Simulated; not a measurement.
# Relaxation around I on the As site in AlAs

I on the As site in AlAs, a crystal with space group F4̄3m: charge state +1, in a supercell of 54 atoms whose total spin moment was set to 1 μB. The atoms were relaxed with r²SCAN.

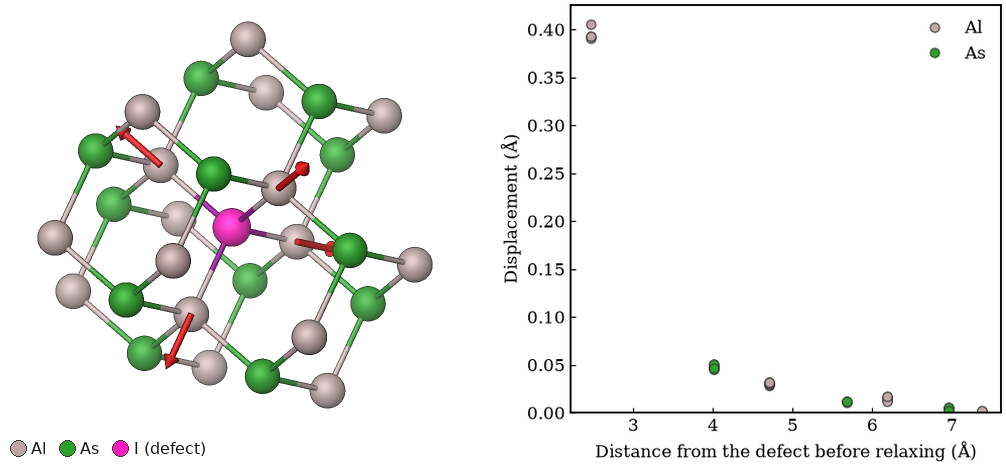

Left: the surroundings of the defect before relaxing, with arrows 4 times as long as the displacements. Right: how far each other atom moves.

The nearest neighbours of the I atom are four Al. Their distance from it grows from 2.46 to 2.85 Å on average. The largest displacement of another atom is 0.41 Å; beyond 6.0 Å, half the shortest distance between a defect and its periodic image, no atom moves by more than 0.02 Å.

Measured cost: 24 min on 4 threads of Arm Neoverse V2, shared host (relaxation of atoms, r2SCAN, spin-polarised, Al27As26I, 54 atoms, charge +1, k-mesh 2×2×2, cutoff 500 eV).
